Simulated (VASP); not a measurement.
**Shielding tensors and field gradients of SiO2 (Cristobalite)**

Aim: NMR shielding tensors and field gradients of SiO2 (Cristobalite). The cell has space group P4_12_12. The start is a cell from a database of measured crystal structures.

Calculated with VASP 6.6.1; PBE; plane waves and PAW (Si, O), in the first sound run; inputs show where later runs differ.

The database entry behind the starting cell lists a temperature of 340 K, so it need not match the best structure at ambient conditions.

## 1. Set-up

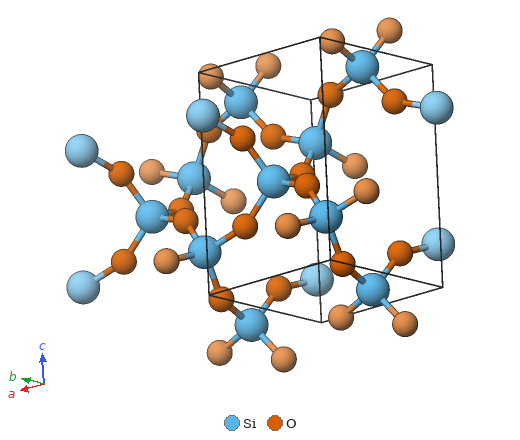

The cell as given, from a free direction (silicon blue, oxygen orange). 2×1×1 cells are drawn. Some periodic images of atoms are drawn too.

## 2. Ground state

A ground-state run shows first whether the cell has a gap, which the response steps need; its size sets how fine their mesh has to be.

Contents of INCAR:

```
SYSTEM = SiO2
PREC = Accurate
ENCUT = 520
EDIFF = 1E-07
NELM = 100
ISMEAR = 0
SIGMA = 0.01
LREAL = .FALSE.
ALGO = Normal
GGA = PE
NBANDS = 44
LORBIT = 11
LWAVE = .FALSE.
LCHARG = .FALSE.
KPAR = 4
```

Contents of POSCAR:

```
SiO2
1.0
    4.9820000000      0.0000000000      0.0000000000
    0.0000000000      4.9820000000      0.0000000000
    0.0000000000      0.0000000000      6.9630000000
Si O
4 8
Direct
    0.7989700000      0.2010300000      0.7500000000
    0.7010300000      0.7010300000      0.5000000000
    0.2010300000      0.7989700000      0.2500000000
    0.2989700000      0.2989700000      0.0000000000
    0.1034700000      0.2398900000      0.8218700000
    0.2601100000      0.6034700000      0.0718700000
    0.8965300000      0.7601100000      0.3218700000
    0.7398900000      0.3965300000      0.5718700000
    0.6034700000      0.2601100000      0.9281300000
    0.7601100000      0.8965300000      0.6781300000
    0.3965300000      0.7398900000      0.4281300000
    0.2398900000      0.1034700000      0.1781300000
```

Contents of KPOINTS:

```
Automatic mesh
0
Gamma
4 4 3
0 0 0
```

Potentials, in the order of the species: Si and O (PBE family, release 64).

The run is started by

```console
$ mpirun -np 4 vasp_std
```

The program printed:

```text
[banner, memory and clock lines left out]
running    4 mpi-ranks, on    1 nodes
 distrk:  each k-point on    1 cores,    4 groups
 distr:  one band on    1 cores,    1 groups

 POSCAR found type information on POSCAR SiO
 POSCAR found :  2 types and      12 ions
 LDA part: xc-table for (Slater+PW92), standard interpolation
 POSCAR, INCAR and KPOINTS ok, starting setup
 FFT: planning ... GRIDC
 FFT: planning ... GRID_SOFT
 FFT: planning ... GRID
 WAVECAR not read
 entering main loop
       N       E                     dE             d eps       ncg     rms          rms(c)
DAV:   1     0.416749466861E+03    0.41675E+03   -0.32948E+04  1064   0.132E+03
DAV:   2    -0.751136775339E+02   -0.49186E+03   -0.47752E+03  1344   0.316E+02
DAV:   3    -0.107540118874E+03   -0.32426E+02   -0.32272E+02  1288   0.860E+01
DAV:   4    -0.107971958511E+03   -0.43184E+00   -0.43102E+00  1344   0.109E+01
DAV:   5    -0.107979584888E+03   -0.76264E-02   -0.76215E-02  1260   0.142E+00    0.300E+01
DAV:   6    -0.947963617553E+02    0.13183E+02   -0.49929E+01  1224   0.326E+01    0.142E+01
DAV:   7    -0.947924300272E+02    0.39317E-02   -0.15118E+00  1256   0.509E+00    0.515E+00
DAV:   8    -0.947788091765E+02    0.13621E-01   -0.81101E-02  1288   0.172E+00    0.198E+00
DAV:   9    -0.947900978807E+02   -0.11289E-01   -0.42853E-02  1192   0.120E+00    0.363E-01
DAV:  10    -0.947926718642E+02   -0.25740E-02   -0.40907E-03  1144   0.308E-01    0.111E-01
DAV:  11    -0.947926652225E+02    0.66418E-05   -0.96821E-04  1312   0.163E-01    0.156E-02
DAV:  12    -0.947926786165E+02   -0.13394E-04   -0.27479E-05  1212   0.269E-02    0.153E-02
DAV:  13    -0.947926830703E+02   -0.44538E-05   -0.64994E-06  1184   0.132E-02    0.510E-03
DAV:  14    -0.947926838570E+02   -0.78667E-06   -0.92657E-07  1272   0.512E-03    0.124E-03
DAV:  15    -0.947926838739E+02   -0.16900E-07   -0.36075E-08   840   0.112E-03
   1 F= -.94792684E+02 E0= -.94792684E+02  d E =-.528050E-60
```

Elapsed: 44 s, on 4 MPI ranks of Intel Xeon Platinum 8488C (Sapphire Rapids), shared host; peak memory 1.2 GiB.

The logs omit lines about the potential files and the build; timing stands in the text.

Parts of OUTCAR (step 2):

```text
ion  position               nearest neighbor table
   1  0.799  0.201  0.750-   8 1.60   9 1.60   5 1.61  10 1.61   2 3.08   4 3.08   2 3.08   4 3.08

  LATTYP: Found a simple tetragonal cell.
 ALAT       =     4.9820000000
 C/A-ratio  =     1.3976314733

 Subroutine GETGRP returns: Found  8 space group operations
 (whereof  2 operations were pure point group operations)

The static configuration has the point symmetry C_2 .
 The point group associated with its full space group is D_4 .

 Found     12 irreducible k-points:

   k-points           NKPTS =     12   k-points in BZ     NKDIM =     12   number of bands    NBANDS=     44

   dimension x,y,z NGX =    40 NGY =   40 NGZ =   54
   dimension x,y,z NGXF=    80 NGYF=   80 NGZF=  108

   ENCUT  =  520.0 eV  38.22 Ry    6.18 a.u.   9.26  9.26 12.95*2*pi/ulx,y,z

   NELECT =      64.0000    total number of electrons

 k-points in reciprocal lattice and weights: Automatic mesh
   0.00000000  0.00000000  0.00000000       0.021
   0.25000000  0.00000000  0.00000000       0.083
   0.50000000  0.00000000  0.00000000       0.042
   0.25000000  0.25000000  0.00000000       0.083
   0.50000000  0.25000000  0.00000000       0.083
   0.50000000  0.50000000  0.00000000       0.021
   0.00000000  0.00000000  0.33333333       0.042
   0.25000000  0.00000000  0.33333333       0.167
   0.50000000  0.00000000  0.33333333       0.083
   0.25000000  0.25000000  0.33333333       0.167
   0.50000000  0.25000000  0.33333333       0.167
   0.50000000  0.50000000  0.33333333       0.042

 average (electrostatic) potential at core
       1 -87.5183       2 -87.5183       3 -87.5183       4 -87.5183       5 -73.5163
       6 -73.5163       7 -73.5163       8 -73.5163       9 -73.5163      10 -73.5163
      11 -73.5163      12 -73.5163

 E-fermi :   0.2035

 k-point     1 :       0.0000    0.0000    0.0000
  band No.  band energies     occupation
    ...
     28      -1.1047      2.00000
     29      -0.5689      2.00000
     30      -0.1776      2.00000
     31      -0.1776      2.00000
     32       0.0896      2.00000
     33       5.8483      0.00000
     34       8.9557      0.00000
     35       8.9557      0.00000
     36       9.3648      0.00000
     37       9.3648      0.00000
    ...

 k-point     2 :       0.2500    0.0000    0.0000
  band No.  band energies     occupation
    ...
     28      -1.0053      2.00000
     29      -0.6287      2.00000
     30      -0.3831      2.00000
     31      -0.2363      2.00000
     32      -0.0948      2.00000
     33       6.4741      0.00000
     34       9.0890      0.00000
     35       9.1444      0.00000
     36       9.3676      0.00000
     37       9.4844      0.00000
    ...

 k-point     3 :       0.5000    0.0000    0.0000
  band No.  band energies     occupation
    ...
     28      -0.9332      2.00000
     29      -0.5595      2.00000
     30      -0.5595      2.00000
     31      -0.3803      2.00000
     32      -0.3803      2.00000
     33       7.8894      0.00000
     34       7.8894      0.00000
     35       9.4062      0.00000
     36       9.4062      0.00000
     37       9.9050      0.00000
    ...

  Total        6.6707262      6.6707262      7.3292426     -0.0000000      0.0000000      0.0000000
  in kB       61.8414771     61.8414771     67.9463042     -0.0000000      0.0000000      0.0000000
  external PRESSURE =      63.8764195 kB  Pullay stress =       0.0000000 kB

  energy-cutoff  :      520.00
  volume of cell :      172.82
      direct lattice vectors                 reciprocal lattice vectors
     4.982000000  0.000000000  0.000000000     0.200722601  0.000000000  0.000000000
     0.000000000  4.982000000  0.000000000     0.000000000  0.200722601  0.000000000
     0.000000000  0.000000000  6.963000000     0.000000000  0.000000000  0.143616257

 POSITION                                       TOTAL-FORCE (eV/Angst)
 -----------------------------------------------------------------------------------
      3.98047      1.00153      5.22225         0.119309     -0.119309      0.000000
      3.49253      3.49253      3.48150        -0.119309     -0.119309      0.000000
      1.00153      3.98047      1.74075        -0.119309      0.119309      0.000000
      1.48947      1.48947      0.00000         0.119309      0.119309      0.000000
      0.51549      1.19513      5.72268         0.089895     -0.078454     -0.383561
      1.29587      3.00649      0.50043         0.078454      0.089895     -0.383561
      4.46651      3.78687      2.24118        -0.089895      0.078454     -0.383561
      3.68613      1.97551      3.98193        -0.078454     -0.089895     -0.383561
      3.00649      1.29587      6.46257         0.089895      0.078454      0.383561
      3.78687      4.46651      4.72182         0.078454     -0.089895      0.383561
      1.97551      3.68613      2.98107        -0.089895     -0.078454      0.383561
      1.19513      0.51549      1.24032        -0.078454      0.089895      0.383561
 -----------------------------------------------------------------------------------
    total drift:                                0.000000     -0.000000     -0.000000

  FREE ENERGIE OF THE ION-ELECTRON SYSTEM (eV)
  ---------------------------------------------------
  free  energy   TOTEN  =       -94.7926838739 eV

  energy  without entropy=      -94.7926838739  energy(sigma->0) =      -94.79268387

 total charge
# of ion       s       p       d       tot
------------------------------------------
    1        0.649   1.020   0.000   1.669
    2        0.649   1.020   0.000   1.669
    3        0.649   1.020   0.000   1.669
    4        0.649   1.020   0.000   1.669
    5        1.550   3.715   0.000   5.265
    6        1.550   3.715   0.000   5.265
    7        1.550   3.715   0.000   5.265
    8        1.550   3.715   0.000   5.265
    9        1.550   3.715   0.000   5.265
   10        1.550   3.715   0.000   5.265
   11        1.550   3.715   0.000   5.265
   12        1.550   3.715   0.000   5.265
--------------------------------------------------
tot         14.996  33.798   0.000  48.794

[... 3 further parts left out ...]
```

The gap is read on the k-mesh alone, so it is an upper bound where the band edges lie off the mesh.

A gap read on the k-mesh alone can miss the band edges.

This step gave:

* free energy (TOTEN): -94.7927 eV
* Fermi energy: 0.2035 eV
* pressure: 6.388 GPa
* gap on the k-mesh: 5.759 eV
* least direct gap on the k-mesh: 5.759 eV

The cell has a gap of 5.76 eV on this mesh and a pressure of +6.4 GPa, which holds the misfit of the given cell and coordinates with this functional, and any error of cutoff, mesh and data sets. Forces of up to 0.40 eV/Å remain in these settings.

(Part 1 of 5 ends here.)

[Lines on the potential files, build, host, timing and source positions are cut from VASP's logs without a mark.]

[Logs are printed without paths, hosts, clocks, repeated set-up lines and the standing remarks that a program may print on its own settings, such as how far it seeks lower states.]

[Hosts, paths, dates, database ids (printed as entryN), source tags and the programs' standing remarks are cut or masked in the printed files.]
